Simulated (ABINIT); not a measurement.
# A GW chain in ABINIT: Ca2Sn (Fm-3m)

How does a plane-wave GW calculation on Ca2Sn (Fm-3m) run from the first input to the gap?

Calculated with ABINIT 10.8.3; PBEsol and many-body steps on it, plane waves.

## 1. Starting point

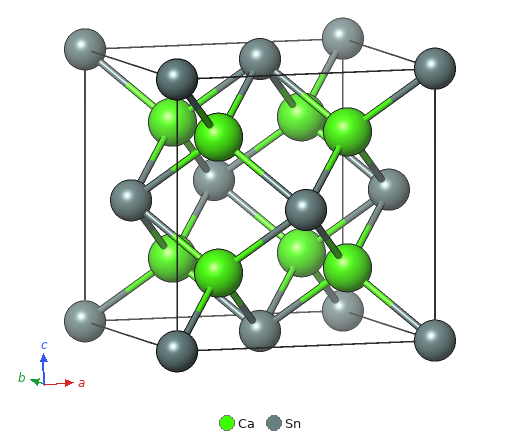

The cell as given, slightly off an axis (calcium green, tin teal). This picture shows the conventional cell, with its axes. Some periodic images of atoms are drawn too.

The cell and positions are those that the Materials Project relaxed with its own functionals (PBE, PBE+U or r2SCAN), kept fixed.

## 2. Ground state

This step: ABINIT 10.8.3; DFT, PBEsol, plane waves, norm-conserving pseudopotentials.

The ground-state density comes first.

The input, run.abi:

```
acell 3*1.0 Angstrom
rprim 
  0.000000000000 3.780530860000 3.780530860000
  3.780530860000 0.000000000000 3.780530860000
  3.780530860000 3.780530860000 0.000000000000
ntypat 2
znucl 20 50
natom 3
typat 1 1 2
xred 
  0.750000000000 0.750000000000 0.750000000000
  0.250000000000 0.250000000000 0.250000000000
  0.000000000000 0.000000000000 0.000000000000
pp_dirpath "pseudos"
pseudos "Ca.upf, Sn.upf"
ecut 32
ngkpt 6 6 6
nshiftk 1
shiftk 0 0 0
kptopt 1
chksymbreak 0
nband 22
occopt 1
tolvrs 1e-10
nstep 60
prtwf 0
optforces 0
optstress 0
indata_prefix "in"
outdata_prefix "out"
tmpdata_prefix "tmp"
```

Command:

```sh
> OMP_NUM_THREADS=1 mpirun -n 4 abinit run.abi > log
```

Numbers of over 12 decimals in the logs are rounded to 6 here.

Output:

```text
.Version 10.8.3 of ABINIT. v10.8.2 released Aug 2026.

 Symmetries : space group Fm -3 m (#225); Bravais cF (face-center cubic)
================================================================================
 Values of the parameters that define the memory need of the present run
     intxc =       0    ionmov =       0      iscf =       7    lmnmax =       6
     lnmax =       6     mgfft =      54  mpssoang =       3    mqgrid =    3001
     natom =       3  nloc_mem =       1    nspden =       1   nspinor =       1
    nsppol =       1      nsym =      48    n1xccc =    2501    ntypat =       2
    occopt =       1   xclevel =       2
-    mband =          22        mffmem =           1         mkmem =           4
       mpw =        6315          nfft =      157464          nkpt =          16
================================================================================
  Rough estimation (10% accuracy) of disk space for files :
================================================================================

--------------------------------------------------------------------------------
------------- Echo of variables that govern the present computation ------------
--------------------------------------------------------------------------------
 -outvars: echo values of preprocessed input variables --------
            acell      1.8897261259E+00  1.8897261259E+00  1.8897261259E+00 Bohr

      chksymbreak           0
             ecut      3.20000000E+01 Hartree
-          fftalg         312

              ixc     -116133
              kpt      0.00000000E+00  0.00000000E+00  0.00000000E+00
                       1.66666667E-01  0.00000000E+00  0.00000000E+00
                       3.33333333E-01  0.00000000E+00  0.00000000E+00
                       5.00000000E-01  0.00000000E+00  0.00000000E+00
                       1.66666667E-01  1.66666667E-01  0.00000000E+00
                       3.33333333E-01  1.66666667E-01  0.00000000E+00
                       5.00000000E-01  1.66666667E-01  0.00000000E+00
                      -3.33333333E-01  1.66666667E-01  0.00000000E+00
                      -1.66666667E-01  1.66666667E-01  0.00000000E+00
   [... 5 further rows ...]
                      -3.33333333E-01  3.33333333E-01  1.66666667E-01
                      -3.33333333E-01  5.00000000E-01  1.66666667E-01
         kptrlatt        6    0    0      0    6    0      0    0    6
          kptrlen      6.06202751E+01
P           mkmem           4
            natom           3
            nband          22
            ngfft          54      54      54
             nkpt          16
            nstep          60
             nsym          48
           ntypat           2
              occ      2.000000  2.000000  2.000000  2.000000  2.000000  2.000000
                       2.000000  2.000000  2.000000  2.000000  2.000000  2.000000
                       2.000000  2.000000  2.000000  2.000000  2.000000  0.000000
                       0.000000  0.000000  0.000000  0.000000
        optforces           0
        optstress           0
            prtwf           0
            rprim      0.0000000000E+00  3.7805308600E+00  3.7805308600E+00
[...]
spgroup         225

           tolvrs      1.00000000E-10

             xred      7.5000000000E-01  7.5000000000E-01  7.5000000000E-01
[...]
znucl       20.00000   50.00000

================================================================================

 chkinp: Checking input parameters for consistency.

================================================================================
== DATASET  1 ==================================================================
-   mpi_nproc: 4, omp_nthreads: 1 (-1 if OMP is not activated)

--- !DatasetInfo
iteration_state: {dtset: 1, }
dimensions: {natom: 3, nkpt: 16, mband: 22, nsppol: 1, nspinor: 1, nspden: 1, mpw: 6315, }
cutoff_energies: {ecut:  32.0, pawecutdg:  -1.0, }
electrons: {nelect:   3.40000000E+01, charge:   0.00000000E+00, occopt:   1.00000000E+00, tsmear:   1.00000000E-02, }

 Real(R)+Recip(G) space primitive vectors, cartesian coordinates (Bohr,Bohr^-1):
 R(1)=  0.0000000  7.1441679  7.1441679  G(1)= -0.0699872  0.0699872  0.0699872
 R(2)=  7.1441679  0.0000000  7.1441679  G(2)=  0.0699872 -0.0699872  0.0699872
 R(3)=  7.1441679  7.1441679  0.0000000  G(3)=  0.0699872  0.0699872 -0.0699872
 Unit cell volume ucvol=  7.2926431E+02 bohr^3
 Angles (23,13,12)=  6.00000000E+01  6.00000000E+01  6.00000000E+01 degrees

 getcut: wavevector=  0.0000  0.0000  0.0000  ngfft=  54  54  54
         ecut(hartree)=     32.000   => boxcut(ratio)=   2.09960

--- Pseudopotential description ------------------------------------------------
- Ca Generated using ONCVPSP code by D. R. Hamann
- 20.00000  10.00000  180301                  znucl, zion, pspdat
12 -116133 2 -1 1746                          pspcod,pspxc,lmax,lloc,mmax
     nproj     2     2     2
  pspatm : epsatm=   12.46101000
         --- l  ekb(1:nproj) -->
[...]
pspatm: atomic psp has been read  and splines computed

- Sn Generated using ONCVPSP code by D. R. Hamann
- 50.00000  14.00000  180301                  znucl, zion, pspdat
12 -116133 2 -1 1628                          pspcod,pspxc,lmax,lloc,mmax
     nproj     2     2     2
  pspatm : epsatm=   32.44585810
         --- l  ekb(1:nproj) -->
[...]
pspatm: atomic psp has been read  and splines computed

   1.95050786E+03                                ecore*ucvol(ha*bohr**3)
--------------------------------------------------------------------------------

_setup2: Arith. and geom. avg. npw (full set) are    6303.394    6303.384

================================================================================

--- !BeginCycle
iteration_state: {dtset: 1, }
solver: {iscf: 7, nstep: 60, nline: 4, wfoptalg: 0, }
tolerances: {tolvrs: 1.00E-10, }

     iter   Etot(hartree)      deltaE(h)  residm     vres2
 ETOT  1  -155.39743252547    -1.554E+02 4.407E-01 4.341E+01
 ETOT  2  -155.97780519262    -5.804E-01 1.827E-02 6.928E+01
 ETOT  3  -155.98367962830    -5.874E-03 3.956E-03 1.709E+01
 ETOT  4  -155.98508641943    -1.407E-03 2.056E-03 1.522E+00
 ETOT  5  -155.98522720413    -1.408E-04 1.021E-03 1.878E-01
 ETOT  6  -155.98524287723    -1.567E-05 8.114E-04 1.863E-02
 ETOT  7  -155.98524529331    -2.416E-06 4.607E-04 3.998E-04
 ETOT  8  -155.98524543263    -1.393E-07 3.772E-04 3.355E-05
 ETOT  9  -155.98524545091    -1.828E-08 2.796E-04 7.694E-07
 ETOT 10  -155.98524545314    -2.231E-09 1.757E-04 6.837E-08
 ETOT 11  -155.98524545348    -3.334E-10 1.628E-04 4.604E-08
 ETOT 12  -155.98524545353    -5.082E-11 1.293E-04 2.535E-08
 ETOT 13  -155.98524545355    -2.069E-11 1.123E-04 2.148E-10
 ETOT 14  -155.98524545354     5.798E-12 9.694E-05 3.759E-10
 ETOT 15  -155.98524545353     7.105E-12 8.779E-05 4.048E-11

 At SCF step   15       vres2   =  4.05E-11 < tolvrs=  1.00E-10 =>converged.

--- !ResultsGS
iteration_state: {dtset: 1, }
comment   : Summary of ground state results
lattice_vectors:
- [  0.0000000,   7.1441679,   7.1441679, ]
- [  7.1441679,   0.0000000,   7.1441679, ]
- [  7.1441679,   7.1441679,   0.0000000, ]
lattice_lengths: [  10.10338,   10.10338,   10.10338, ]
lattice_angles: [ 60.000,  60.000,  60.000, ] # degrees, (23, 13, 12)
lattice_volume:   7.2926431E+02
convergence: {deltae:  7.105E-12, res2:  4.048E-11, residm:  8.779E-05, diffor:  0.000E+00, }
etotal    :  -1.55985245E+02
entropy   :   0.00000000E+00
fermie    :   1.26466150E-01
cartesian_stress_tensor: null
pressure_GPa: null
xred      :
- [  7.5000E-01,   7.5000E-01,   7.5000E-01, Ca]
- [  2.5000E-01,   2.5000E-01,   2.5000E-01, Ca]
- [  0.0000E+00,   0.0000E+00,   0.0000E+00, Sn]
cartesian_forces: null
force_length_stats: {min: null, max: null, mean: null, }

 Integrated electronic density in atomic spheres:
 ------------------------------------------------
 Atom  Sphere_radius  Integrated_density
[...]
2        2.00000          7.57381583
    3        2.00000         10.54883298
================================================================================

 ----iterations are completed or convergence reached----

 Mean square residual over all n,k,spin=   15.288E-07; max=  87.786E-06
 reduced coordinates (array xred) for    3 atoms
       0.750000000000      0.750000000000      0.750000000000
       0.250000000000      0.250000000000      0.250000000000
       0.000000000000      0.000000000000      0.000000000000
 rms dE/dt=  0.0000E+00; max dE/dt=  0.0000E+00; dE/dt below (all hartree)
    1       0.000000000000      0.000000000000      0.000000000000
    2       0.000000000000      0.000000000000      0.000000000000
    3       0.000000000000      0.000000000000      0.000000000000

 cartesian coordinates (angstrom) at end:
    1      5.670796     5.670796     5.670796
    2      1.890265     1.890265     1.890265
    3      0.000000     0.000000     0.000000
 length scales=  1.889726125908  1.889726125908  1.889726125908 bohr
              =  1.000000000000  1.000000000000  1.000000000000 angstroms
 prteigrs : about to open file out_EIG
 Fermi (or HOMO) energy (hartree) =   0.12647   Average Vxc (hartree)=  -0.31244
 Eigenvalues (hartree) for nkpt=  16  k points:
 kpt#   1, nband= 22, wtk=  0.00463, kpt=  0.0000  0.0000  0.0000 (reduced coord)
  -1.37215   -1.37133   -0.67827   -0.67827   -0.67827   -0.67488   -0.67488   -0.67488
  -0.59313   -0.59313   -0.59313   -0.59268   -0.59268   -0.11435    0.11888    0.11888
   0.11888    0.18613    0.19585    0.19585    0.28973    0.28974
 prteigrs : prtvol=0 or 1, do not print more k-points.

--- !EnergyTerms
iteration_state     : {dtset: 1, }
comment             : Components of total free energy in Hartree
kinetic             :  7.31805042443801E+01
hartree             :  4.26826136243712E+01
xc                  : -3.63086904926910E+01
Ewald energy        : -8.68763207904169E+01
psp_core            :  2.67462403830987E+00
local_psp           : -1.35704971063378E+02
non_local_psp       : -1.56330050141098E+01
total_energy        : -1.55985245453535E+02
total_energy_eV     : -4.24457476271028E+03
band_energy         : -1.91221219501331E+01

== END DATASET(S) ==============================================================
================================================================================

 -outvars: echo values of variables after computation  --------
           etotal     -1.5598524545E+02
            nband          22
             nkpt          16
          spgroup         225
 [... the other variables as echoed above ...]

 Calculation completed.
```

The job ended after 29 s (4 MPI ranks of Arm Neoverse V2, shared host; peak memory 0.41 GiB; 2 min of CPU time).

This step gave:

| Property | Result |
| --- | --- |
| total energy | -4244.5748 eV |
| gap | 0.6313 eV |
| k of the valence top | 0.5, 0, 0 |
| k of the conduction bottom | 0.5, 0.5, 0 |
| least direct gap | 0.6953 eV |

The gap is indirect, with the least direct gap 0.06 eV higher.

## 3. Empty states on the mesh, 2×2×2 mesh, 96 bands

The sums over transitions need many empty states on a uniform mesh; this step solves for them.

Changes to run.abi since step 2:

```diff
@@ -16,3 +16,3 @@
 ecut 32
-ngkpt 6 6 6
+ngkpt 2 2 2
 nshiftk 1
@@ -21,9 +21,10 @@
 chksymbreak 0
-nband 22
-occopt 1
-tolvrs 1e-10
+iscf -2
+irdden 1
+istwfk *1
+nband 96
+nbdbuf 8
+tolwfr 1e-09
 nstep 60
-prtwf 0
-optforces 0
-optstress 0
+prtvol 0
 indata_prefix "in"
```

Output:

```text
.Version 10.8.3 of ABINIT. v10.8.2 released Aug 2026.

 Symmetries : space group Fm -3 m (#225); Bravais cF (face-center cubic)
[... echo of the input left out ...]
== DATASET  1 ==================================================================
-   mpi_nproc: 4, omp_nthreads: 1 (-1 if OMP is not activated)
-    --> not optimal distribution: autoparal keyword recommended in input file <--

--- !DatasetInfo
iteration_state: {dtset: 1, }
dimensions: {natom: 3, nkpt: 3, mband: 96, nsppol: 1, nspinor: 1, nspden: 1, mpw: 6346, }
cutoff_energies: {ecut:  32.0, pawecutdg:  -1.0, }
electrons: {nelect:   3.40000000E+01, charge:   0.00000000E+00, occopt:   1.00000000E+00, tsmear:   1.00000000E-02, }

 Real(R)+Recip(G) space primitive vectors, cartesian coordinates (Bohr,Bohr^-1):
 R(1)=  0.0000000  7.1441679  7.1441679  G(1)= -0.0699872  0.0699872  0.0699872
 R(2)=  7.1441679  0.0000000  7.1441679  G(2)=  0.0699872 -0.0699872  0.0699872
 R(3)=  7.1441679  7.1441679  0.0000000  G(3)=  0.0699872  0.0699872 -0.0699872
 Unit cell volume ucvol=  7.2926431E+02 bohr^3
 Angles (23,13,12)=  6.00000000E+01  6.00000000E+01  6.00000000E+01 degrees

 getcut: wavevector=  0.0000  0.0000  0.0000  ngfft=  54  54  54
         ecut(hartree)=     32.000   => boxcut(ratio)=   2.09960

--- Pseudopotential description ------------------------------------------------
- Ca Generated using ONCVPSP code by D. R. Hamann
- 20.00000  10.00000  180301                  znucl, zion, pspdat
12 -116133 2 -1 1746                          pspcod,pspxc,lmax,lloc,mmax
     nproj     2     2     2
  pspatm : epsatm=   12.46101000
         --- l  ekb(1:nproj) -->
             0   10.054847    0.973777
             1    2.998958    0.458102
             2   -3.447298   -1.091650
 pspatm: atomic psp has been read  and splines computed

- Sn Generated using ONCVPSP code by D. R. Hamann
- 50.00000  14.00000  180301                  znucl, zion, pspdat
12 -116133 2 -1 1628                          pspcod,pspxc,lmax,lloc,mmax
     nproj     2     2     2
  pspatm : epsatm=   32.44585810
         --- l  ekb(1:nproj) -->
[...]
pspatm: atomic psp has been read  and splines computed

--------------------------------------------------------------------------------

================================================================================
 prteigrs : about to open file out_EIG
 Non-SCF case, kpt    1 (  0.00000  0.00000  0.00000), residuals and eigenvalues=
  3.15E-10  7.92E-10  3.28E-10  3.73E-10  9.19E-10  2.43E-10  3.70E-10  8.68E-10
  1.22E-10  1.61E-10  1.31E-10  1.83E-10  1.85E-10  5.58E-10  2.57E-10  2.89E-10
  6.60E-10  3.05E-10  1.85E-10  6.89E-10  1.58E-10  3.74E-10  6.32E-10  2.38E-10
[...]
-1.3721E+00 -1.3713E+00 -6.7827E-01 -6.7827E-01 -6.7827E-01 -6.7488E-01
 -6.7488E-01 -6.7488E-01 -5.9313E-01 -5.9313E-01 -5.9313E-01 -5.9268E-01
 -5.9268E-01 -1.1435E-01  1.1888E-01  1.1888E-01  1.1888E-01  1.8613E-01
[...]
1.4613E+00  1.5288E+00  1.5288E+00  1.5288E+00  1.5568E+00  1.5568E+00
  1.6065E+00  1.6065E+00  1.6065E+00  1.6242E+00  1.6991E+00  1.7017E+00
 prteigrs : prtvol=0 or 1, do not print more k-points.

--- !ResultsGS
iteration_state: {dtset: 1, }
comment   : Summary of ground state results
lattice_vectors:
- [  0.0000000,   7.1441679,   7.1441679, ]
- [  7.1441679,   0.0000000,   7.1441679, ]
- [  7.1441679,   7.1441679,   0.0000000, ]
lattice_lengths: [  10.10338,   10.10338,   10.10338, ]
lattice_angles: [ 60.000,  60.000,  60.000, ] # degrees, (23, 13, 12)
lattice_volume:   7.2926431E+02
convergence: {deltae:  0.000E+00, res2:  0.000E+00, residm:  9.948E-10, diffor:  0.000E+00, }
etotal    :  -1.55985245E+02
entropy   :   0.00000000E+00
fermie    :   1.26466150E-01
cartesian_stress_tensor: null
pressure_GPa: null
xred      :
- [  7.5000E-01,   7.5000E-01,   7.5000E-01, Ca]
- [  2.5000E-01,   2.5000E-01,   2.5000E-01, Ca]
- [  0.0000E+00,   0.0000E+00,   0.0000E+00, Sn]
cartesian_forces: null
force_length_stats: {min: null, max: null, mean: null, }

 Integrated electronic density in atomic spheres:
 ------------------------------------------------
 Atom  Sphere_radius  Integrated_density
[...]
================================================================================

 ----iterations are completed or convergence reached----

 Mean square residual over all n,k,spin=   46.258E-11; max=  99.478E-11
 reduced coordinates (array xred) for    3 atoms
[...]
0.250000000000      0.250000000000      0.250000000000
       0.000000000000      0.000000000000      0.000000000000

 cartesian coordinates (angstrom) at end:
    1      5.670796     5.670796     5.670796
    2      1.890265     1.890265     1.890265
    3      0.000000     0.000000     0.000000
 length scales=  1.889726125908  1.889726125908  1.889726125908 bohr
              =  1.000000000000  1.000000000000  1.000000000000 angstroms
 prteigrs : about to open file out_EIG
 Eigenvalues (hartree) for nkpt=   3  k points:
 kpt#   1, nband= 96, wtk=  0.12500, kpt=  0.0000  0.0000  0.0000 (reduced coord)
[...]
1.31769    1.39923    1.46134    1.46134    1.46134    1.52883    1.52883    1.52883
   1.55681    1.55681    1.60652    1.60652    1.60652    1.62421    1.69912    1.70172
 prteigrs : prtvol=0 or 1, do not print more k-points.

== END DATASET(S) ==============================================================
================================================================================

 -outvars: echo values of variables after computation  --------
            nband          96
             nkpt           3
          spgroup         225
 [... the other variables as echoed above ...]

 Calculation completed.
```

The job ended after 18 s (4 MPI ranks; peak memory 0.33 GiB).

Numbers from this step:

| Property | Result |
| --- | --- |
| gap | 0.6313 eV |
| k of the valence top | 0.5, 0, 0 |
| k of the conduction bottom | 0.5, 0.5, 0 |
| least direct gap | 0.6953 eV |
| k points computed | 3 |
| lowest point of the top converged band, above the valence top | 36.25 eV |

On this mesh the gap is 0.631 eV.

(Continued in part 2 of 2.)

[Paths, hosts, dates, memory and timing lines, banners, echoed tables and standing remarks are left out of the program output.]

[Logs are printed without paths, hosts, clocks, repeated set-up lines and the standing remarks that a program may print on its own settings, such as how far it seeks lower states.]

[Runs of the session that timed out or met a known fault of the program may be left out.]

[Hosts, paths, dates, database ids (printed as entryN), source tags and the programs' standing remarks are cut or masked in the printed files.]

[G0W0 gaps are taken among the corrected bands and points alone; a level outside them can change the order at an edge.]

[Where the unnamed code stands beside ABINIT at settings called matched, ABINIT's density can come from a denser mesh and the files from another edition; pairs whose starting gaps differed by over 0.03 eV were left out, so agreement reads better than it is.]
